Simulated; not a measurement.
# AlH− (doublet): trial inputs and their diagnosis at distance Al1–H2 = 1.357 Å

2 inputs are run for AlH− (doublet) as typed; the log has to tell whether the result can be used and what must change.

Program: an electronic-structure code, Gaussian basis. Level of theory: the settings change from run to run. These are calculated values, not measurements.

19 further runs of the same task are left out: 11 that didn't finish, 8 set aside as unsound or not needed.

### 1 The system

The geometry derives from a PBE0/def2-TZVPD stationary point (not a proven minimum). One bond is set to the value named and the two fragments are kept rigid.

2 atoms, charge -1, spin multiplicity 2.

Atoms are counted from 1 here; the program's logs count them from 0.

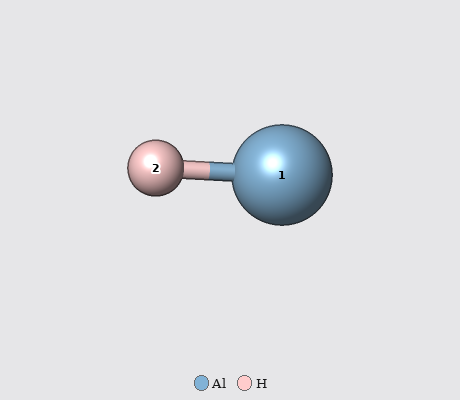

The structure; aluminium light blue, hydrogen pink; atoms are numbered from 1 in the order of the file.

### 2 Input 1

The input, in.yaml:

```yaml
crystal:
  periodic: [false, false, false]
  atoms:
    - {symbol: Al, position_ang: [0.000000, 0.000000, 0.000000]}
    - {symbol: H, position_ang: [0.000000, 0.000000, 1.357000]}
basis:
  gaussian: {orbitals: "6-31G*"}
total_charge: -1
magnetization: {spin_polarized: false, initial_magnetization: 1}
correlation: {active_space: {window: {electrons: 3, orbitals: 3}, states: [{multiplicity: 2, irrep: 12, weights: [1]}]}}
scf: {omitted_lower_state_checks: [cluster_reference]}
```

The run is started by

```console
$ dft run in.yaml --threads 1 --pin off --events-out ev --progress --plain --max-ram 2393MiB
```

The log of the run:

```text
Functional definition: HF
  name "HF"
  cite "Fock, Z. Phys. 61, 126 (1930) doi:10.1007/BF01340294"
  parent pbe
  exchange = exact_x
  correlation = 0
these checks for a lower state are left out or cut short: cluster_reference
322 factors; integrals over basis functions are off by at most 2.2e-7 eV
mean field evaluation 1: about -6595.1799 eV, gradient 7.7e0 eV
mean field evaluation 2: about -6595.1831 eV, gradient 7.7e0 eV
mean field evaluation 4: about -6595.6542 eV, gradient 5.2e-1 eV
mean field evaluation 8: about -6595.6568 eV, gradient 4.3e-4 eV
mean field evaluation 16: about -6595.6568 eV, gradient 1.0e-6 eV
mean field -6595.65678900 eV, -242.3859162989 hartree, gradient 2.6e-6 eV, S^2 0.750000; 2 other end points of the search recorded, 0 dependent functions left out
reference -6595.65678900 eV, -242.3859162989 hartree; 8, 7 occupied and 13, 14 virtual orbitals, 322 factors
Error: the irrep 12 is not accepted for these orbitals, which take A1, B1, B2, A2, or 1 to 4
```

Wall time 0.12 s (1 thread of Arm Neoverse V2, shared host).

What is wrong: The run stopped with an error. The symmetry label isn't in the molecule's group. To mend it, name an irrep that the log lists.

### 3 Input 2

The input, in.yaml:

```yaml
crystal:
  periodic: [false, false, false]
  atoms:
    - {symbol: Al, position_ang: [0.000000, 0.000000, 0.000000]}
    - {symbol: H, position_ang: [0.000000, 0.000000, 1.357000]}
basis:
  gaussian: {orbitals: cc-pVDZ}
total_charge: -1
magnetization: {spin_polarized: false, initial_magnetization: 1}
correlation: {active_space: {window: {electrons: 2, orbitals: 200}}}
```

The command is unchanged.

The log of the run:

```text
Functional definition: HF
  name "HF"
  cite "Fock, Z. Phys. 61, 126 (1930) doi:10.1007/BF01340294"
  parent pbe
  exchange = exact_x
  correlation = 0
226 factors; integrals over basis functions are off by at most 6.8e-4 eV
mean field evaluation 1: about -6595.6139 eV, gradient 7.8e0 eV
mean field evaluation 2: about -6595.6147 eV, gradient 7.8e0 eV
mean field evaluation 4: about -6596.0597 eV, gradient 4.6e-1 eV
mean field evaluation 8: about -6596.0617 eV, gradient 2.4e-4 eV
mean field evaluation 16: about -6596.0617 eV, gradient 5.9e-7 eV
mean field -6596.06174412 eV, -242.4007981251 hartree, gradient 3.1e-6 eV, S^2 0.750000; 4 other end points of the search recorded, 0 dependent functions left out
reference -6596.06174412 eV, -242.4007981251 hartree; 8, 7 occupied and 15, 16 virtual orbitals, 226 factors
Error: 2 electrons in 200 orbitals form no window around the highest filled level of the reference
```

It took 0.12 s on 1 thread of Arm Neoverse V2, shared host.

Diagnosis: The run stopped with an error. The active window can't be built from these electrons and orbitals. Fix: choose counts that fit the spin, the electrons and the basis.

### 4 Summary

```
input                  level                ended                                                               cause    time
    1     CASSCF(3,3)/6-31G*  stopped by an error                    the symmetry label isn't in the molecule's group  0.12 s
    2  CASSCF(2,200)/cc-pVDZ  stopped by an error  the active window can't be built from these electrons and orbitals  0.12 s
```

2 stopped by an error.
